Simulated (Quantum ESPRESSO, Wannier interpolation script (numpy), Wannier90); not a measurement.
# Pt: spin Hall conductivity from Wannier functions, part 2 of 2

Wanted: a Wannier model of Pt with spin–orbit coupling and its spin Hall conductivity.

Quantum ESPRESSO and Wannier90; PBE, plane waves, spinors with spin–orbit coupling; Wannier interpolation.

So far. Step 2 (Self-consistent run): The run, held to time reversal, converged; its Fermi energy lies at 23.65 eV on this program's zero.

**7. Check of the interpolation**

Level of this step: PBE plane-wave DFT on spinors with spin-orbit coupling, PseudoDojo norm-conserving fully relativistic potentials; Wannier interpolation (Wannier90).

Before any sum the model is held against the path.

w.win

```
(the same file with)
geninterp = true
```

On the command line:

```bash
$ OMP_NUM_THREADS=1 postw90.x w > geninterp.out
```

The log of the run:

```text
[excerpt: banners, tables of k-points and intermediate centres left out]
                                    SYSTEM
                                    ------
                              Lattice Vectors (Ang)
                    a_1     0.000000   1.960900   1.960900
                    a_2     1.960900   0.000000   1.960900
                    a_3     1.960900   1.960900   0.000000
                   Unit Cell Volume:      15.07983  (Ang^3)
                        Reciprocal-Space Vectors (Ang^-1)
                    b_1    -1.602118   1.602118   1.602118
                    b_2     1.602118  -1.602118   1.602118
                    b_3     1.602118   1.602118  -1.602118
 *----------------------------------------------------------------------------*
 |   Site       Fractional Coordinate          Cartesian Coordinate (Ang)     |
 +----------------------------------------------------------------------------+
 | pt   1   0.00000   0.00000   0.00000   |    0.00000   0.00000   0.00000    |
 *----------------------------------------------------------------------------*
 *-------------------------------- POSTW90 -----------------------------------*
 |  Number of Wannier Functions               :                18             |
 |  Number of electrons per state             :                 1             |
 |  Scissor shift applied to conduction bands :             0.000             |
 |  Number of valence bands                   :       not defined             |
 |  Fermi energy (eV)                         :             0.000             |
 |  Output verbosity (1=low, 5=high)          :                 1             |
 |  Timing Level (1=low, 5=high)              :                 1             |
 |  Optimisation (0=memory, 3=speed)          :                 3             |
[... cut ...]
 |  Global interpolation k-points defined     :                 F             |
 *----------------------------------------------------------------------------*
 *----------------------------------------------------------------------------*
 *------------------------Generic Band Interpolation--------------------------*
 |  Compute Properties at given k-points      :                 T             |
 |  Calculate band gradients                  :                 F             |
 |  Write data into a single file             :                 T             |
 *----------------------------------------------------------------------------*
 *---------------------------------- K-MESH ----------------------------------*
 +----------------------------------------------------------------------------+
 |                    Distance to Nearest-Neighbour Shells                    |
 |                    ------------------------------------                    |
 |          Shell             Distance (Ang^-1)          Multiplicity         |
 |          -----             -----------------          ------------         |
 +----------------------------------------------------------------------------+
 | The b-vectors are chosen automatically                                     |
 | The following shells are used:                       1                     |
 +----------------------------------------------------------------------------+
 |                        Shell   # Nearest-Neighbours                        |
 |                        -----   --------------------                        |
 |                          1               8                                 |
 +----------------------------------------------------------------------------+
 | Completeness relation is fully satisfied [Eq. (B1), PRB 56, 12847 (1997)]  |
 +----------------------------------------------------------------------------+
 |                  b_k Vectors (Ang^-1) and Weights (Ang^2)                  |
 |                  ----------------------------------------                  |
 |            No.         b_k(x)      b_k(y)      b_k(z)        w_b           |
 |            ---        --------------------------------     --------        |
 +----------------------------------------------------------------------------+
 |                           b_k Directions (Ang^-1)                          |
 |                           -----------------------                          |
 |            No.           x           y           z                         |
 |            ---        --------------------------------                     |
 +----------------------------------------------------------------------------+
 Reading restart information from file w.chk :
 written on   at 21:45:01 ... done
 *---------------------------------------------------------------------------*
 |                      Generic Band Interpolation routines                  |
 *---------------------------------------------------------------------------*
 |                                All done.                                  |
 *---------------------------------------------------------------------------*
 All done: postw90 exiting
```

Hardware: 1 MPI rank of Intel Xeon 6975P-C (Granite Rapids), shared host.

Wannier model against the run's bands. Electronic bands along the path, in eV, zero at the Fermi level; # counts the bands kept:

```tsv
point	#5	#6	#7	#8	#9	#10	#11	#12
Γ	-4.29	-4.29	-3.31	-3.31	-1.49	-1.49	-1.49	-1.49
X	-0.21	-0.21	0.11	0.11	1.07	1.07	1.48	1.48
U	-3.02	-3.02	-1.37	-1.37	-0.07	-0.07	5.70	5.70
K	-3.02	-3.02	-1.37	-1.37	-0.07	-0.07	5.70	5.70
Γ	-4.29	-4.29	-3.31	-3.31	-1.49	-1.49	-1.49	-1.49
L	-3.46	-3.46	-0.67	-0.67	-0.28	-0.28	0.37	0.37
```

The same for DFT:

```tsv
point	#5	#6	#7	#8	#9	#10	#11	#12
Γ	-4.29	-4.29	-3.31	-3.31	-1.49	-1.49	-1.49	-1.49
X	-0.21	-0.21	0.11	0.11	1.07	1.07	1.48	1.48
U	-3.03	-3.03	-1.37	-1.37	-0.07	-0.07	5.60	5.60
K	-3.03	-3.03	-1.37	-1.37	-0.07	-0.07	5.60	5.60
Γ	-4.29	-4.29	-3.31	-3.31	-1.49	-1.49	-1.49	-1.49
L	-3.46	-3.46	-0.67	-0.67	-0.28	-0.28	0.37	0.37
```

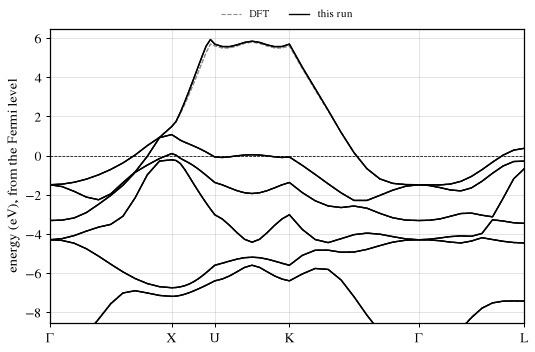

Electronic bands along the path; dashed: DFT.

This step gave:

- miss along the path near the Fermi energy, r.m.s.: 0.0053 eV
- miss along the path near the Fermi energy, largest: 0.0237 eV

**8. Interpolation on dense meshes**

Now the model is summed over the zone. Several meshes show the convergence; the finer ones use the symmetry of the state to skip equivalent points.

A script takes Wannier90's subspace and gauge as they are, with no iterations of its own, and reads the exact spin matrices. Pairs of states closer than 0.02 eV are damped in the spin and orbital sums (the key broadening serves the optics alone). Meshes are rounded to multiples of the Wannier mesh, and the results are averaged over the point group, which imposes its zeros and equalities. 

berry.in

```
seed = w
model = wannier90
reduce_mesh = true
fermi_energy = 23.64831
temperature = 300
threads = 4
electrons = 10
meshes = 42 42 42  90 90 90  138 138 138
outer_window = 13.17 64.78
frozen_window = 13.17 26.65
broadening = 0.2
```

On the command line:

```bash
$ python berry.py berry.in
```

The log of the run:

```text
Wannier interpolation of Berry-phase quantities

 bands 38, functions 18, k-points 216 (6 6 6), neighbours 8
 states in the outer window: 32 to 36; frozen: 10 to 12
 subspace: Omega_I = 14.1004 A^2 [...]; least singular value of the projections 1.25e-01; [...]; share on the trial orbitals 0.9937
 total spread 22.9059 A^2
   n      centre (A)                     spread (A^2)
   1    0.0000    0.0000    0.0000     1.5729
   2    0.0000    0.0000    0.0000     1.5729
   3    0.0000    0.0000    0.0000     1.9494
   4    0.0000    0.0000    0.0000     1.9494
   5    0.0000    0.0000    0.0000     1.9495
   6    0.0000    0.0000    0.0000     1.9495
[...]
sums are averaged over 96 operations of the point group (48 with time reversal)
 Fermi level of the model for 10 electrons at 300 K: 23.6712 eV (+23 meV from the typed one)
 model ready

 anomalous Hall conductivity at the Fermi level (S/cm)
   mesh            T = 0: yz          zx          xy    |  T: yz          zx          xy       points summed
   42   42   42          0.0         0.0         0.0  |         0.0         0.0         0.0     74088
   90   90   90          0.0         0.0         0.0  |         0.0         0.0         0.0     25920
  138  138  138          0.0         0.0         0.0  |         0.0         0.0         0.0     78624
 mesh 42 42 42: spin Hall z:xy x:yz y:zx    2163.8    2163.8    2163.8; orbital     611.7     611.7     611.7; Nernst   0.000   0.000   0.000
 mesh 90 90 90: spin Hall z:xy x:yz y:zx    2163.3    2163.3    2163.3; orbital     610.9     610.9     610.9; Nernst   0.000   0.000   0.000
 mesh 138 138 138: spin Hall z:xy x:yz y:zx    2163.7    2163.7    2163.7; orbital     611.6     611.6     611.6; Nernst   0.000   0.000   0.000
 largest part removed by the averaging on the shifted mesh 42 42 42 (noise of model and mesh): ahc 0, shc 1, ohc 5

 at the Fermi level, T = 300 K: states below 10.000, density of states 1.741 /eV a cell
[...]
plasma energies xx yy zz (eV):    7.504    7.504    7.504
[...]
spin Hall conductivity ((hbar/e) S/cm); rows current, columns field
   x         0.0        0.0        0.0
             0.0        0.0     2163.7
             0.0    -2163.7        0.0
   y         0.0        0.0    -2163.7
             0.0        0.0        0.0
          2163.7        0.0        0.0
   z         0.0     2163.7        0.0
         -2163.7        0.0        0.0
             0.0        0.0        0.0
 orbital (atom-centred) Hall conductivity ((hbar/e) S/cm); rows current, columns field
   x         0.0        0.0        0.0
             0.0        0.0      611.6
             0.0     -611.6        0.0
   y         0.0        0.0     -611.6
             0.0        0.0        0.0
           611.6        0.0        0.0
   z         0.0      611.6        0.0
          -611.6        0.0        0.0
             0.0        0.0        0.0
[...]
done
```

Counting electrons on the dense mesh moves the Fermi energy by +23 meV from the typed one; the mesh and smearing of the self-consistent run and the miss of the model all enter. All sums of the script use the moved value.

The model follows the run's bands within 1.5 eV of the Fermi energy to 5.3 meV r.m.s. and 24 meV at worst, inside the 50 and 400 meV that were set as limits.

On the meshes from coarse to fine the spin Hall component z:xy at 300 K reads 2164, 2163 and 2164 (hbar/e) S/cm. The last step changes it by under 1 %, so at the Fermi energy the sum has settled for this model.

T = 300 K, mesh [138, 138, 138]. Table of spin Hall conductivity, z:xy = x:yz = y:zx by shift of the Fermi energy, zero at the neutral filling:

```tsv
shift of the Fermi energy (eV)	spin Hall conductivity, z:xy = x:yz = y:zx ((hbar/e) S/cm)
-1.4	-233
-1.2	5.10
-1.0	252
-0.8	465
-0.6	729
-0.4	1016
-0.2	1592
0.0	2164
0.2	2082
0.4	1784
0.6	1449
0.8	1152
1.0	884
1.2	733
1.4	629
```

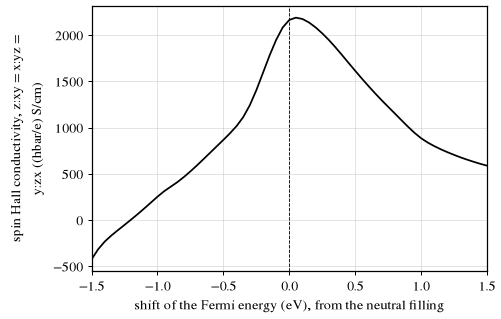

Spin Hall conductivity, z:xy = x:yz = y:zx against shift of the Fermi energy.

Lorentzian half width 0.2 eV; sound only where both levels lie in the frozen window. Table of interband conductivity, Re xx = Re yy = Re zz by photon energy:

```tsv
photon energy (eV)	interband conductivity, Re xx = Re yy = Re zz (S/cm)
0.0000	1927
0.2500	2393
0.5000	4694
0.7500	9011
1.0000	9833
1.2500	8756
1.5000	7721
1.7500	6838
2.0000	6108
2.2500	5501
2.5000	5151
2.7500	4964
3.0000	4725
3.2500	4516
3.5000	4382
3.7500	4225
4.0000	3961
4.2500	3690
4.5000	3510
4.7500	3339
5.0000	3187
5.2500	3106
5.5000	2978
5.7500	2906
6.0000	2975
```

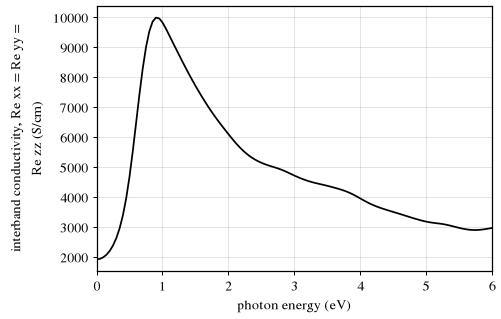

Interband conductivity, Re xx = Re yy = Re zz against photon energy.

**9. Spin Hall conductivity by postw90**

postw90 gives one component by its own formula, as a check of size and sign.

w.win

```
(the same file with)
berry = true
berry_task = shc
shc_method = qiao
berry_kmesh = 30 30 30
shc_alpha = 1
shc_beta = 2
shc_gamma = 3
kubo_adpt_smr = false
kubo_smr_fixed_en_width = 0.1
fermi_energy_min = 22.6483
fermi_energy_max = 24.6483
fermi_energy_step = 0.1
```

On the command line:

```bash
$ OMP_NUM_THREADS=1 mpirun -n 4 postw90.x w > shc.out
```

The log of the run:

```text
[excerpt: banners, tables of k-points and intermediate centres left out]
                                    SYSTEM
                                    ------
                              Lattice Vectors (Ang)
                    a_1     0.000000   1.960900   1.960900
                    a_2     1.960900   0.000000   1.960900
                    a_3     1.960900   1.960900   0.000000
                   Unit Cell Volume:      15.07983  (Ang^3)
                        Reciprocal-Space Vectors (Ang^-1)
                    b_1    -1.602118   1.602118   1.602118
                    b_2     1.602118  -1.602118   1.602118
                    b_3     1.602118   1.602118  -1.602118
 *----------------------------------------------------------------------------*
 |   Site       Fractional Coordinate          Cartesian Coordinate (Ang)     |
 +----------------------------------------------------------------------------+
 | pt   1   0.00000   0.00000   0.00000   |    0.00000   0.00000   0.00000    |
 *----------------------------------------------------------------------------*
 *-------------------------------- POSTW90 -----------------------------------*
 |  Number of Wannier Functions               :                18             |
 |  Number of electrons per state             :                 1             |
 |  Scissor shift applied to conduction bands :             0.000             |
 |  Number of valence bands                   :       not defined             |
 |  Fermi energy     :      21 steps from   22.648 to   24.648 eV             |
 |  Output verbosity (1=low, 5=high)          :                 1             |
 |  Timing Level (1=low, 5=high)              :                 1             |
 |  Optimisation (0=memory, 3=speed)          :                 3             |
[... cut ...]
 +----------------------------------------------------------------------------+
 | Completeness relation is fully satisfied [Eq. (B1), PRB 56, 12847 (1997)]  |
 +----------------------------------------------------------------------------+
 |                  b_k Vectors (Ang^-1) and Weights (Ang^2)                  |
 |                  ----------------------------------------                  |
 |            No.         b_k(x)      b_k(y)      b_k(z)        w_b           |
 |            ---        --------------------------------     --------        |
 +----------------------------------------------------------------------------+
 |                           b_k Directions (Ang^-1)                          |
 |                           -----------------------                          |
 |            No.           x           y           z                         |
 |            ---        --------------------------------                     |
 +----------------------------------------------------------------------------+
 Reading restart information from file w.chk :
 written on   at 21:45:01 ... done
 Reading overlaps from w.mmn in get_AA_R
 Reading spin matrices from w.spn in get_SS_R : Created
 Reading spin matrices from w.spn in get_SHC_R : Created
 Reading overlaps from w.mmn in get_SHC_R
 Properties calculated in module  b e r r y
   * Spin Hall Conductivity
     Qiao's SHC (Phys.Rev.B 98.214402)
     Fermi energy scan
 Calculation started
 Interpolation grid: 30 30 30
 Using fixed smearing
       fixed smearing width    0.100 eV
 Output data files related to Spin Hall conductivity:
   * w-shc-fermiscan.dat
 All done: postw90 exiting
```

T = 0 K, mesh [30, 30, 30]. Table of spin Hall conductivity, z:xy by shift of the Fermi energy, zero at the Fermi energy typed for the model:

```tsv
shift of the Fermi energy (eV)	spin Hall conductivity, z:xy ((hbar/e) S/cm)
-1.000	224
-0.900	319
-0.800	401
-0.700	518
-0.600	692
-0.500	861
-0.400	972
-0.300	1065
-0.200	1520
-0.100	1840
0.000	2061
0.100	2051
0.200	2051
0.300	1949
0.400	1673
0.500	1463
0.600	1354
0.700	1271
0.800	1209
0.900	844
1.000	749
```

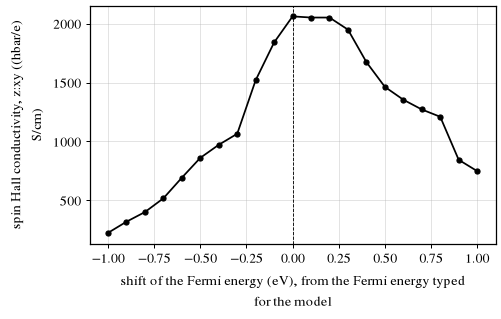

Spin Hall conductivity, z:xy, plotted against shift of the Fermi energy.

The scan is centred on the Fermi energy typed for the model. At zero temperature and on this coarse mesh it is a rough check: at zero shift it gives 2061, and the dense sum at 300 K gave 2164 for this component, at a Fermi energy moved by +23 meV. The two also damp close pairs of states differently (0.1 and 0.02 eV), which matters where spin–orbit splittings are that small.

**10. Size in conductance quanta**

The volume an atom is 15.08 Å³, and its cube root, d = 2.47 Å, serves as a length scale. One conductance quantum over that length gives (e²/h)/d = 3.874×10⁻⁵ S / 2.47×10⁻⁸ cm = 1568 S/cm. The computed 2164 (ħ/e) × S/cm is 1.38 of that. For a sample with a resistivity of 50 μΩ cm (σ = 2×10⁴ S/cm, a value assumed for the example) the spin Hall angle, θ = (2e/ħ) σ_s/σ, would be 2 × 2164/20000 = 22 %; authors who leave out the factor 2 quote half of that.

**11. Summary of results**

| Quantity | Value |
| --- | --- |
| spin Hall conductivity z:xy (spin:current,field) at 300 K | 2164 (hbar/e) S/cm |
| Wannier functions | 18, miss along the path 5.3 meV r.m.s. near the Fermi energy |

The spin Hall conductivity z:xy is 2164 (hbar/e) S/cm, of the size found in the strongest spin Hall conductors. Within ±1.0 eV this spin Hall component is largest in size, about 2188, with the Fermi energy shifted by 0.05 eV; away from zero shift the mesh wasn't checked. Along the transition series the intrinsic spin Hall conductivity tends to be negative up to about seven s and d electrons an atom and positive beyond, following the sign of L·S. This crystal has 10, and its sign follows the trend. Only the intrinsic part is computed; wherever there are carriers, scattering adds side-jump and skew parts of either sign.

[Logs and program files are shortened in this print: banners, set-up blocks, solver, clock and traceback lines can be left out without a mark of their own.]

[Logs are printed without paths, hosts, clocks, repeated set-up lines and the standing remarks that a program may print on its own settings, such as how far it seeks lower states.]

[Hosts, paths, dates, database ids (printed as entryN), source tags and the programs' standing remarks are cut or masked in the printed files.]

[Where a cell is said to come from a database of computed structures, the database is the Materials Project.]

[Lattice constants of own cells that a recipe calls measured were typed without a cited source.]

[This study's Quantum ESPRESSO runs used version 7.5.]
